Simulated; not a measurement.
# H_C in SiC (F-43m), charge +4

One charge state (+4) of a hydrogen on a lattice site in SiC (F-43m), run in a cell of 54 host atoms with 1 C taken out and 1 H put in.

Main program and level: unnamed code; plane-wave PAW DFT, r2SCAN; relaxation and single points of a defect supercell at fixed charge in a uniform background.

### Step 1. The starting structure

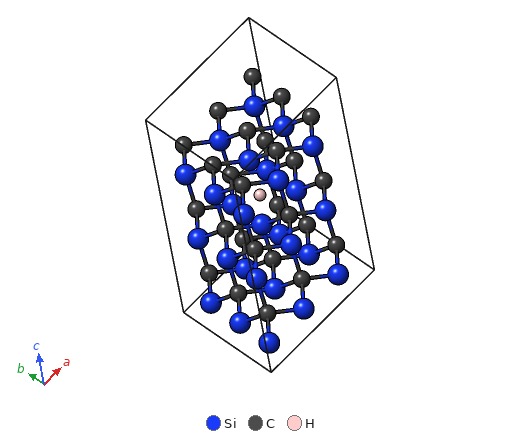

The starting structure, seen slightly off an axis (silicon blue, carbon dark grey, hydrogen pink).

The cell holds 54 atoms: 27 Si, 26 C and 1 H. Cell: a = 9.242 Å, b = 9.242 Å, c = 9.242 Å, α = 60.0°, β = 60.0°, γ = 60.0°. It derives from SiC (space group F-43m). Nearest the centre at fractional (0.417, 0.417, 0.417): H28 at 0.00 Å, Si45 at 1.89 Å, Si33 at 1.89 Å, Si29 at 1.89 Å, Si27 at 1.89 Å, C34 at 3.08 Å, C30 at 3.08 Å, C46 at 3.08 Å. The cell carries charge +4.

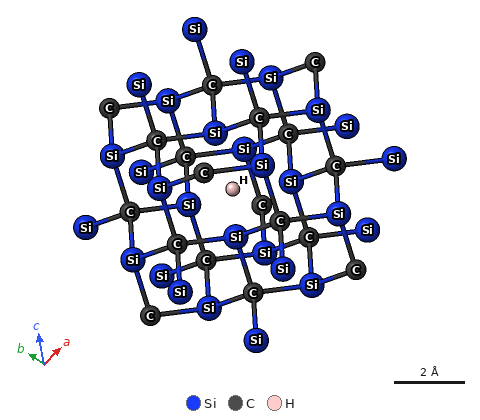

The atoms within 5 Å of the centre.

Known beforehand: the electronic dielectric constant, 7.01, and the static one, 10.34, computed on the host (DFPT, PBEsol, on the LDA cell), and a cell off the functional's own equilibrium shifts the ionic part.

The cell's shortest repeat is 9.2 Å.

The total moment is held at 1 μB.

### Step 2. Geometry, r2SCAN

Each atom starts 0.05 Å or so off its site in a random direction: a symmetric start keeps its symmetry, and would miss off-centre moves and Jahn–Teller distortions. Forces are taken on a 2×2×2 shifted mesh. The cell holds 4 electrons fewer than the neutral one, with a uniform background that keeps it neutral on the whole. The electron count is odd, so at least one spin is unpaired; this run locks the moment at 1 μB.

qp4_M1.relax/input.yaml reads:

```yaml
crystal:
  lattice:
    - [0.0, 6.53484224, 6.53484224]
    - [6.53484224, 0.0, 6.53484224]
    - [6.53484224, 6.53484224, 0.0]
  atoms:
    - { symbol: Si, position: [0.0, 0.0, 0.0] }
    - { symbol: C, position: [0.08333333, 0.08333333, 0.08333333] }
    - { symbol: Si, position: [0.0, 0.0, 0.33333333] }
    - { symbol: C, position: [0.08333333, 0.08333333, 0.41666667] }
    - { symbol: Si, position: [0.0, 0.0, 0.66666667] }
    - { symbol: C, position: [0.08333333, 0.08333333, 0.75] }
    - { symbol: Si, position: [0.0, 0.33333333, 0.0] }
    - { symbol: C, position: [0.08333333, 0.41666667, 0.08333333] }
    - { symbol: Si, position: [0.0, 0.33333333, 0.33333333] }
    - { symbol: C, position: [0.08333333, 0.41666667, 0.41666667] }
    - { symbol: Si, position: [0.0, 0.33333333, 0.66666667] }
    - { symbol: C, position: [0.08333333, 0.41666667, 0.75] }
    - { symbol: Si, position: [0.0, 0.66666667, 0.0] }
    - { symbol: C, position: [0.08333333, 0.75, 0.08333333] }
    - { symbol: Si, position: [0.0, 0.66666667, 0.33333333] }
    - { symbol: C, position: [0.08333333, 0.75, 0.41666667] }
    - { symbol: Si, position: [0.0, 0.66666667, 0.66666667] }
    - { symbol: C, position: [0.08333333, 0.75, 0.75] }
    - { symbol: Si, position: [0.33333333, 0.0, 0.0] }
    - { symbol: C, position: [0.41666667, 0.08333333, 0.08333333] }
    - { symbol: Si, position: [0.33333333, 0.0, 0.33333333] }
    - { symbol: C, position: [0.41666667, 0.08333333, 0.41666667] }
    - { symbol: Si, position: [0.33333333, 0.0, 0.66666667] }
    - { symbol: C, position: [0.41666667, 0.08333333, 0.75] }
    - { symbol: Si, position: [0.33333333, 0.33333333, 0.0] }
    - { symbol: C, position: [0.41666667, 0.41666667, 0.08333333] }
    - { symbol: Si, position: [0.33333333, 0.33333333, 0.33333333] }
    - { symbol: H, position: [0.41666667, 0.41666667, 0.41666667] }
    - { symbol: Si, position: [0.33333333, 0.33333333, 0.66666667] }
    - { symbol: C, position: [0.41666667, 0.41666667, 0.75] }
    - { symbol: Si, position: [0.33333333, 0.66666667, 0.0] }
    - { symbol: C, position: [0.41666667, 0.75, 0.08333333] }
    - { symbol: Si, position: [0.33333333, 0.66666667, 0.33333333] }
    - { symbol: C, position: [0.41666667, 0.75, 0.41666667] }
    - { symbol: Si, position: [0.33333333, 0.66666667, 0.66666667] }
    - { symbol: C, position: [0.41666667, 0.75, 0.75] }
    - { symbol: Si, position: [0.66666667, 0.0, 0.0] }
    - { symbol: C, position: [0.75, 0.08333333, 0.08333333] }
    - { symbol: Si, position: [0.66666667, 0.0, 0.33333333] }
    - { symbol: C, position: [0.75, 0.08333333, 0.41666667] }
    - { symbol: Si, position: [0.66666667, 0.0, 0.66666667] }
    - { symbol: C, position: [0.75, 0.08333333, 0.75] }
    - { symbol: Si, position: [0.66666667, 0.33333333, 0.0] }
    - { symbol: C, position: [0.75, 0.41666667, 0.08333333] }
    - { symbol: Si, position: [0.66666667, 0.33333333, 0.33333333] }
    - { symbol: C, position: [0.75, 0.41666667, 0.41666667] }
    - { symbol: Si, position: [0.66666667, 0.33333333, 0.66666667] }
    - { symbol: C, position: [0.75, 0.41666667, 0.75] }
    - { symbol: Si, position: [0.66666667, 0.66666667, 0.0] }
    - { symbol: C, position: [0.75, 0.75, 0.08333333] }
    - { symbol: Si, position: [0.66666667, 0.66666667, 0.33333333] }
    - { symbol: C, position: [0.75, 0.75, 0.41666667] }
    - { symbol: Si, position: [0.66666667, 0.66666667, 0.66666667] }
    - { symbol: C, position: [0.75, 0.75, 0.75] }
  host:
    repeats: [3, 3, 3]
    atoms:
      - { symbol: Si, position: [0.0, 0.0, 0.0] }
      - { symbol: C, position: [0.25, 0.25, 0.25] }
total_charge: 4
basis:
  ecutwfc: 500
  xc_grid: 2
hamiltonian:
  xc: r2scan
kpoints:
  mp_grid: { grid: [2, 2, 2], shift: [0.5, 0.5, 0.5] }
magnetization:
  spin_polarized: true
  initial_magnetization: 1
  spin_locking: { lock_magnetization: hard }
scf:
  occupations: { method: fixed }
  max_iter: 80
output:
  forces: true
  charged_corrections:
    epsilon: 7.01
    static_epsilon: 10.34
    defect_position: [0.416667, 0.416667, 0.416667]
relax:
  f_tol: 0.02
  max_steps: 80
  random_displacement: { amplitude: 0.05, seed: 8314 }
checkpoint:
  write: "../qp4_M1.relax.run"
  compress: false
  write_wavefunctions: true
  write_every: 100000
```

On the command line:

```bash
dft run input.yaml --threads 4 --pin off --max-ram 7536MiB --backend cpu --events-out ev --progress --plain --runs-dir out
```

Numbers of over 12 decimals in the logs are rounded to 6 here.

Output:

```text
[... repeated set-up lines and file paths are left out, and long positions are rounded to six places ...]
Warning: This run holds its total moment fixed (magnetization.spin_locking.lock_magnetization: hard) and mixes its density by anderson or broyden (scf.mixing.algorithm, typed or taken by auto). [...]
Engine: dft, aarch64-unknown-linux-gnu
Pseudopotentials: kind: paw
Pseudopotential: Si, paw, valence charge 4, recommended cutoff 500 eV (meta_gga), Si.paw
Pseudopotential: C, paw, valence charge 4, recommended cutoff 500 eV (meta_gga), C.paw
Pseudopotential: H, paw, valence charge 1, recommended cutoff 500 eV (meta_gga), H.paw
Functional definition: r2SCAN
  parameter k0 = 0.174
  parameter k1 = 0.065
  parameter a1 = 4.9479
  exchange = r2scan_x(k0 = k0, k1 = k1, a1 = a1)
  correlation = r2scan_c
Crystal: 54 atoms, lattice volume = 558.130 Å³
Basis set: ecut = 500 eV, 14163 PW (Γ), exchange–correlation on 144×144×144 points (8 copies of the dense FFT grid, shifted against one another)
Bands: 159, of which v1, the nominal top of the filled ones, is band 105 counted from 1 (104 counted from 0)
Symmetry: 1 space group operations
k-points: 4 of 8 (time reversal used)
Non-local potential: Si, projectors of the file, l = 0: 2, l = 1: 2, l = 2: 2
Non-local potential: C, projectors of the file, l = 0: 2, l = 1: 2, l = 2: 1
Non-local potential: H, projectors of the file, l = 0: 2, l = 1: 1
PAW form: soft (Blöchl's): semilocal exchange-correlation on the pseudo side does not see the compensation charge
PAW frozen core: Si, regenerated for the run's functional (the file was generated under x = pbe(κ = 0.804, μ = 0.219515), c = pbe(β = 0.066725))
PAW frozen core: C, regenerated for the run's functional (the file was generated under x = pbe(κ = 0.804, μ = 0.219515), c = pbe(β = 0.066725))
PAW one-centre angular grid: Si, 302 points (default); XC on 160 Gauss nodes
PAW one-centre angular grid: C, 302 points (default); XC on 239 of its mesh's 2573 points in the sphere
PAW one-centre angular grid: H, 302 points (default); XC on 160 Gauss nodes
Initial density: superposition of atomic densities (chi_scale 0.1, normalization cell)
Starting moments: Σ|m| = 1 μB on 54 of 54 sites
Initial wavefunctions: pseudopotential atomic-orbital guess
Functional: x = r2scan, c = r2scan; τ floored in thin density (d = 2e-4 eV/Å³)
SCF iter   1: F=—  HF=-23906.933334 eV  |F-HF|=—  |Δ(HF+E_count)|=         —  Δρ=7.74e-2 (↑7.74e-2 ↓7.56e-2)  dr2=1.80e2  dr2_τ=3.98e0  dr2_m=1.00e-2  M=1.000 μB ∫|m|=1.001 μB  β_m=1.20  ethr=3.10e-3  ⟨swp⟩=4.0  Hψ=4416  notcnv=0  defer=402
preconditioner: auto → Resta (q_TF=auto, 2.316 Å⁻¹)  ε∞=3.8  [insulator: Δε(μ)=0.074 eV  Ē_g=13.539 eV  n_scr=112 (ndim 8)  ℏωp=22.7 eV  f_vac=0.000  ε∞_Penn≈3.8]
spin=Collinear: Resta preconditioning applied to the charge; magnetization (m = ρ↑ − ρ↓) channel mixes plain (no charge-response kernel on spin).
SCF iter   2: F=—  HF=-23872.418879 eV  |F-HF|=—  |Δ(HF+E_count)|=    3.45e1  Δρ=4.35e-2 (↑4.35e-2 ↓4.32e-2)  dr2=5.70e1  dr2_τ=3.84e-1  dr2_m=1.10e-3  M=1.000 μB ∫|m|=1.132 μB  β_m=1.20  ethr=3.10e-3  ⟨swp⟩=3.0  Hψ=2231  notcnv=0  defer=412  κ⁻¹=1.0e0(r=1)
SCF iter   3: F=—  HF=-23861.338154 eV  |F-HF|=—  |Δ(HF+E_count)|=    1.11e1  Δρ=1.57e-2 (↑1.56e-2 ↓1.57e-2)  dr2=3.97e0  dr2_τ=1.83e-2  dr2_m=5.78e-4  M=1.000 μB ∫|m|=1.190 μB  β_m=1.20  ethr=3.10e-3  ⟨swp⟩=3.0  Hψ=2217  notcnv=0  defer=410  κ⁻¹=6.7e-2(r=2)
SCF iter   4: F=—  HF=-23861.657665 eV  |F-HF|=—  |Δ(HF+E_count)|=   3.20e-1  Δρ=1.11e-2 (↑1.11e-2 ↓1.11e-2)  dr2=1.83e0  dr2_τ=8.56e-3  dr2_m=4.70e-5  M=1.000 μB ∫|m|=1.151 μB  β_m=1.20  ethr=1.90e-3  ⟨swp⟩=2.0  Hψ=889  notcnv=0  defer=420  κ⁻¹=3.3e-3(r=3)
SCF iter   5: F=—  HF=-23861.948611 eV  |F-HF|=—  |Δ(HF+E_count)|=   2.91e-1  Δρ=1.66e-3 (↑1.64e-3 ↓1.66e-3)  dr2=1.59e-1  dr2_τ=4.35e-4  dr2_m=2.01e-4  M=1.000 μB ∫|m|=1.109 μB  β_m=1.20  ethr=8.78e-4  ⟨swp⟩=2.6  Hψ=1365  notcnv=0  defer=419  κ⁻¹=1.2e-4(r=4)
SCF iter   6: F=—  HF=-23861.933010 eV  |F-HF|=—  |Δ(HF+E_count)|=   1.56e-2  Δρ=1.46e-3 (↑1.41e-3 ↓1.46e-3)  dr2=5.51e-2  dr2_τ=2.11e-4  dr2_m=3.69e-5  M=1.000 μB ∫|m|=1.121 μB  β_m=1.20  ethr=7.60e-5  ⟨swp⟩=2.4  Hψ=1014  notcnv=0  defer=420  κ⁻¹=9.5e-5(r=5)
SCF iter   7: F=—  HF=-23861.934147 eV  |F-HF|=—  |Δ(HF+E_count)|=   1.14e-3  Δρ=4.36e-4 (↑4.35e-4 ↓4.36e-4)  dr2=2.90e-3  dr2_τ=2.44e-5  dr2_m=1.52e-5  M=1.000 μB ∫|m|=1.135 μB  β_m=1.20  ethr=2.64e-5  ⟨swp⟩=3.0  Hψ=1410  notcnv=0  defer=420  κ⁻¹=4.8e-6(r=6)
SCF iter   8: F=—  HF=-23861.934418 eV  |F-HF|=—  |Δ(HF+E_count)|=   2.70e-4  Δρ=2.47e-4 (↑2.47e-4 ↓2.44e-4)  dr2=1.82e-3  dr2_τ=5.81e-6  dr2_m=2.11e-6  M=1.000 μB ∫|m|=1.130 μB  β_m=1.20  ethr=1.39e-6  ⟨swp⟩=2.0  Hψ=2004  notcnv=0  defer=420  κ⁻¹=2.5e-6(r=7)
SCF iter   9: F=—  HF=-23861.934559 eV  |F-HF|=—  |Δ(HF+E_count)|=   1.42e-4  Δρ=7.47e-5 (↑7.47e-5 ↓7.04e-5)  dr2=8.58e-5  dr2_τ=6.13e-7  dr2_m=2.13e-6  M=1.000 μB ∫|m|=1.126 μB  β_m=1.20  ethr=8.73e-7  ⟨swp⟩=3.0  Hψ=1796  notcnv=0  defer=420  κ⁻¹=4.0e-7(r=8)
SCF iter  10: F=—  HF=-23861.934586 eV  |F-HF|=—  |Δ(HF+E_count)|=   2.61e-5  Δρ=3.06e-5 (↑2.93e-5 ↓3.06e-5)  dr2=1.69e-5  dr2_τ=1.23e-7  dr2_m=6.91e-8  M=1.000 μB ∫|m|=1.128 μB  β_m=1.20  ethr=4.11e-8  ⟨swp⟩=2.5  Hψ=1734  notcnv=0  defer=420  κ⁻¹=2.4e-7(r=8)
SCF iter  11: F=—  HF=-23861.934586 eV  |F-HF|=—  |Δ(HF+E_count)|=   7.13e-7  Δρ=1.22e-5 (↑1.21e-5 ↓1.22e-5)  dr2=3.20e-6  dr2_τ=2.54e-8  dr2_m=5.81e-8  M=1.000 μB ∫|m|=1.129 μB  β_m=1.20  ethr=4.78e-9  ⟨swp⟩=3.1  Hψ=2977  notcnv=0  κ⁻¹=7.9e-7(r=8)
SCF iter  12: F=-23861.934585 eV  HF=-23861.934585 eV  |F-HF|=3.03e-7  |Δ(HF+E_count)|=   9.82e-7  Δρ=7.04e-6 (↑6.90e-6 ↓7.04e-6)  dr2=9.45e-7  dr2_τ=5.98e-9  dr2_m=4.82e-9  M=1.000 μB ∫|m|=1.128 μB  ethr=1.53e-9  ⟨swp⟩=3.0  Hψ=2588  notcnv=0
SCF 1 converged in 12 iterations: F = -23861.934585 eV  dr2 = 9.45e-7
  greatest PAW one-centre occupation: 0.667 electrons in one spin orbital (limit 2), on the C atom at site 31 (counted from 0), in its partial waves of l = 0
relax step   1: F+E_penalty+E_count = -23861.93458499 eV  Δ(F+E_penalty+E_count) = +0.000e0 eV  max|allowed force component| = 3.278e0 eV/Å  Δτ_max = 0.0000 Å  (12 SCF iters, dr2 threshold 1.00e-5 eV, accepted)
[... the SCF cycles and remarks between the steps are left out from here to the last step ...]
relax step   2: F+E_penalty+E_count = -23865.38599851 eV  Δ(F+E_penalty+E_count) = -3.451e0 eV  max|allowed force component| = 1.428e0 eV/Å  Δτ_max = 0.1961 Å  (8 SCF iters, dr2 threshold 1.00e-4 eV, accepted)
[...]
SCF iter   3: F=—  HF=-23866.224162 eV  |F-HF|=—  |Δ(HF+E_count)|=   1.45e-4  Δρ=8.10e-5 (↑8.10e-5 ↓7.46e-5)  dr2=1.18e-4  dr2_τ=2.07e-7  dr2_m=3.49e-7  M=1.000 μB ∫|m|=1.139 μB  β_m=1.20  ethr=5.29e-7  ⟨swp⟩=2.0  Hψ=1367  notcnv=0  defer=403  κ⁻¹=6.3e-2(r=2)
SCF iter   4: F=—  HF=-23866.224169 eV  |F-HF|=—  |Δ(HF+E_count)|=   6.80e-6  Δρ=3.09e-5 (↑3.09e-5 ↓2.71e-5)  dr2=2.02e-5  dr2_τ=6.03e-8  dr2_m=3.56e-7  M=1.000 μB ∫|m|=1.139 μB  β_m=1.20  ethr=5.65e-8  ⟨swp⟩=2.4  Hψ=1431  notcnv=0  defer=396  κ⁻¹=1.0e-2(r=3)
SCF iter   5: F=—  HF=-23866.223912 eV  |F-HF|=—  |Δ(HF+E_count)|=   2.57e-4  Δρ=1.36e-5 (↑1.29e-5 ↓1.36e-5)  dr2=3.69e-6  dr2_τ=1.25e-8  dr2_m=6.26e-9  M=1.000 μB ∫|m|=1.139 μB  β_m=1.20  ethr=9.64e-9  ⟨swp⟩=2.0  Hψ=1579  notcnv=0  defer=396  κ⁻¹=5.7e-4(r=4)
SCF iter   6: F=—  HF=-23866.223912 eV  |F-HF|=—  |Δ(HF+E_count)|=   5.94e-7  Δρ=6.31e-6 (↑6.31e-6 ↓5.10e-6)  dr2=6.09e-7  dr2_τ=3.45e-9  dr2_m=1.83e-8  M=1.000 μB ∫|m|=1.139 μB  β_m=1.20  ethr=1.77e-9  ⟨swp⟩=2.0  Hψ=1505  notcnv=0  defer=396  κ⁻¹=1.8e-4(r=5)
SCF iter   7: F=—  HF=-23866.223913 eV  |F-HF|=—  |Δ(HF+E_count)|=   2.76e-7  Δρ=2.74e-6 (↑2.73e-6 ↓2.74e-6)  dr2=1.38e-7  dr2_τ=8.53e-10  dr2_m=2.92e-9  M=1.000 μB ∫|m|=1.139 μB  β_m=1.20  ethr=2.91e-10  ⟨swp⟩=2.1  Hψ=1450  notcnv=0  defer=396  κ⁻¹=6.3e-5(r=6)
SCF iter   8: F=—  HF=-23866.223913 eV  |F-HF|=—  |Δ(HF+E_count)|=   6.92e-8  Δρ=1.27e-6 (↑1.25e-6 ↓1.27e-6)  dr2=2.09e-8  dr2_τ=2.20e-10  dr2_m=5.69e-10  M=1.000 μB ∫|m|=1.139 μB  β_m=1.20  ethr=4.78e-11  ⟨swp⟩=3.5  Hψ=3010  notcnv=0  κ⁻¹=1.4e-5(r=7)
SCF iter   9: F=-23866.223913 eV  HF=-23866.223913 eV  |F-HF|=4.51e-9  |Δ(HF+E_count)|=   1.49e-8  Δρ=6.61e-7 (↑6.61e-7 ↓6.33e-7)  dr2=6.79e-9  dr2_τ=4.22e-11  dr2_m=5.52e-11  M=1.000 μB ∫|m|=1.139 μB  ethr=9.99e-12  ⟨swp⟩=3.0  Hψ=2628  notcnv=0
SCF 15 converged in 9 iterations: F = -23866.223913 eV  dr2 = 6.79e-9
relax step  15: F+E_penalty+E_count = -23866.22391286 eV  Δ(F+E_penalty+E_count) = -1.733e-4 eV  max|allowed force component| = 1.340e-2 eV/Å  Δτ_max = 0.0319 Å  (9 SCF iters, accepted)
NSCF: frozen V_eff on 4 k-points
the band table was solved once a step of the walk had ended and its energy, with any forces and stress, was formed, with the checks that follow a solve (7530 applications of the Hamiltonian). They found nothing against the state; [...]
iter 1 solved again at ethr=3.25e-12 eV; its pass at ethr=3.10e-3 eV (dr2=6.79e-9 eV) is discarded
SCF iter   1: F=—  HF=-23866.223913 eV  |F-HF|=—  |Δ(HF+E_count)|=         —  Δρ=6.60e-7 (↑6.60e-7 ↓6.32e-7)  dr2=6.76e-9  dr2_τ=4.22e-11  dr2_m=5.48e-11  M=1.000 μB ∫|m|=1.139 μB  β_m=1.20  ethr=3.25e-12  ⟨swp⟩=2.0  Hψ=4309  notcnv=0
SCF iter   2: F=-23866.223913 eV  HF=-23866.223913 eV  |F-HF|=3.03e-9  |Δ(HF+E_count)|=   2.63e-9  Δρ=4.83e-7 (↑4.83e-7 ↓4.63e-7)  dr2=3.55e-9  dr2_τ=1.91e-11  dr2_m=8.65e-12  M=1.000 μB ∫|m|=1.139 μB  ethr=3.24e-12  ⟨swp⟩=2.0  Hψ=2134  notcnv=0
SCF 16 converged in 2 iterations: F = -23866.223913 eV  dr2 = 3.55e-9
NSCF: frozen V_eff on 4 k-points
the band table was solved once a step of the walk had ended and its energy, with any forces and stress, was formed, with the checks that follow a solve (4631 applications of the Hamiltonian). They found nothing against the state; [...]
SCF converged after 2 iterations
Stability not checked: this state was not tested for a lower state beside it, because the mixer in use, unlike msr1, does not test its closes by its own steps (another_mixer; see scf.mixing.algorithm and scf.lower_state_search)
Magnetization: 1.0000 μB (105.0000 up, 104.0000 down)
Absolute magnetization: 1.1420 μB (∫|ρ↑−ρ↓|, with the PAW one-centre terms)
Spin contamination: 0.0010 ħ² per cell (⟨S²⟩ above its minimum at these occupations)
Per-site moments (μB) at R_I (Å): [(0.00222539, 0.775842), (0.023771, 0.775296), (0.000195822, 0.773411), [... 51 left out ...]
Free energy (F): -23866.223913 eV
Harris-Foulkes:  -23866.223913 eV  (|F-HF|=3.03e-9)
Internal energy: -23866.223913 eV  (E = F + TS)
E sigma→0 (E₀):  -23866.223913 eV
Fermi energy:    9.075183 (↑ 8.989601, ↓ 9.075183) eV
--- Per-component energies (eV) ---
  E_band       = 623.630814
  E_kinetic    = 3519.466698
  E_local      = -2888.924043  (includes V_loc(G=0)·N_el)
  E_nonlocal   = 1322.840628
  E_hartree    = 923.346302
  E_xc         = -2651.354577
  E_vxc        = -3084.759706  (∫ρ·V_xc dr)
  E_paw        = -16643.282457  (= ΣΔE_a)
  E_vpaw       = -236.232768  (= ΣTr[D̂ρ^β])
  E_aug_tail   = -0.000180  (compensation charges beyond the density's cutoff)
  E_vtau       = 144.547579  (kinetic-family band-sum trace: ∫τ·v_τ [+ j·A + Jᵃ·Aᵃ] dr)
  E_ewald      = -7445.608474
  E_core_change = -2.707808  (= ΣΔE_core)
  E_smearing   = -0.000000  (= −TS)
  E_closure    = 0.000000  (closes the sum)
  E_deformation_potential = 71.707489  (in the stress; not in F)
  Σ components = -23866.223913   (vs F -23866.223913, Δ=0.00e0)
--- Forces (eV/Å), atoms counted from 1 ---
  atom   1  Si     0.00138017     0.00040324    -0.00801714
  atom   2  C      0.00060625     0.00012931     0.00490392
  [... 24 atoms left out ...]
  atom  27  Si    -0.00383391    -0.00657884    -0.00544053
  atom  28  H      0.00929537     0.00682562    -0.00552285
  atom  29  Si     0.01335828     0.01272296    -0.00228792
  atom  30  C     -0.00382341    -0.00446464     0.00133699
  [... 2 atoms left out ...]
  atom  33  Si    -0.00783721     0.00904959     0.00528441
  atom  34  C      0.00416468    -0.00036025    -0.00233974
  [... 5 atoms left out ...]
  atom  40  C     -0.00467956     0.00213643     0.00546980
  [... 3 atoms left out ...]
  atom  44  C     -0.00195696     0.00419866     0.00612909
  atom  45  Si     0.01153401    -0.01035613    -0.00387497
  atom  46  C      0.00399140     0.00084415     0.00338408
  [... 8 atoms left out ...]
  max |Σ_I F_I| component: 2.15e-3 eV/Å
--- Charged-cell corrections in eV (Makov–Payne, q = +4.000 e, ε = 10.340) ---
  F (periodic)     = -23866.223913  (uncorrected; the corrections below are reported, never added to it)
  E_corr1          = +3.908251  (monopole, q²α_M/2εL)
  F Makov-Payne    = -23862.315662  (F + E_corr1; no measured alignment; for a localised charge, not one spread in a band: unchecked)
  no potential alignment in this run, which stands beside a crystal: run the host's input off dft write-host-input, and read the two finished runs by dft place-levels (neither reads a slab, a wire or a sheet, whose cell leaves a vacuum)
--- Band table (eV; the first three rows and the last of 8) ---
  k-point 0 ↑: bands = ["-6.7732", "-5.7001", "-5.1243", "-5.1239", [... 151 left out ...] "17.8144", "17.8148", "17.9584", "17.9702"]
  k-point 1 ↑: bands = ["-6.4203", "-6.0495", "-5.6735", "-5.4278", [... 151 left out ...] "17.7663", "17.7785", "17.8840", "18.0042"]
  [... further k-points left out ...]
--- Relaxed structure (15 steps of the walk, 12 accepted, 0 SCFs on fresh bases) ---
  F+E_penalty+E_count = -23866.22391286 eV   max|allowed force component| = 1.340e-2 eV/Å
  atoms:
    - { symbol: Si, position: [-0.000271, -8.64602458394588e-5, 0.000169] }
    - { symbol: C, position: [0.082978, 0.083008, 0.083786] }
    [... 24 atoms left out ...]
    - { symbol: Si, position: [0.326249, 0.326236, 0.327119] }
    - { symbol: H, position: [0.405503, 0.405277, 0.406166] }
    - { symbol: Si, position: [0.320497, 0.320437, 0.703755] }
    - { symbol: C, position: [0.417513, 0.417487, 0.748253] }
    [... 2 atoms left out ...]
    - { symbol: Si, position: [0.320109, 0.703706, 0.321163] }
    - { symbol: C, position: [0.417471, 0.747597, 0.418302] }
    [... 5 atoms left out ...]
    - { symbol: C, position: [0.748025, 0.081818, 0.418422] }
    [... 3 atoms left out ...]
    - { symbol: C, position: [0.748044, 0.417472, 0.082749] }
    - { symbol: Si, position: [0.703692, 0.320151, 0.321141] }
    - { symbol: C, position: [0.747569, 0.417461, 0.418317] }
    [... 8 atoms left out ...]
```

It took 13 min on 4 threads of Arm Neoverse V1, shared host; peak memory 3.2 GiB.

(Continued in part 2 of 2.)

[Logs are printed without paths, hosts, clocks, repeated set-up lines and the standing remarks that a program may print on its own settings, such as how far it seeks lower states.]

[Hosts, paths, dates, database ids (printed as entryN), source tags and the programs' standing remarks are cut or masked in the printed files.]

[A defect's name tells the site on which it was built; relaxed atoms can leave that site.]

[For some hosts the program warned that the k-mesh of the response run may be too coarse for force constants and the static dielectric constant; such warnings are not shown here.]
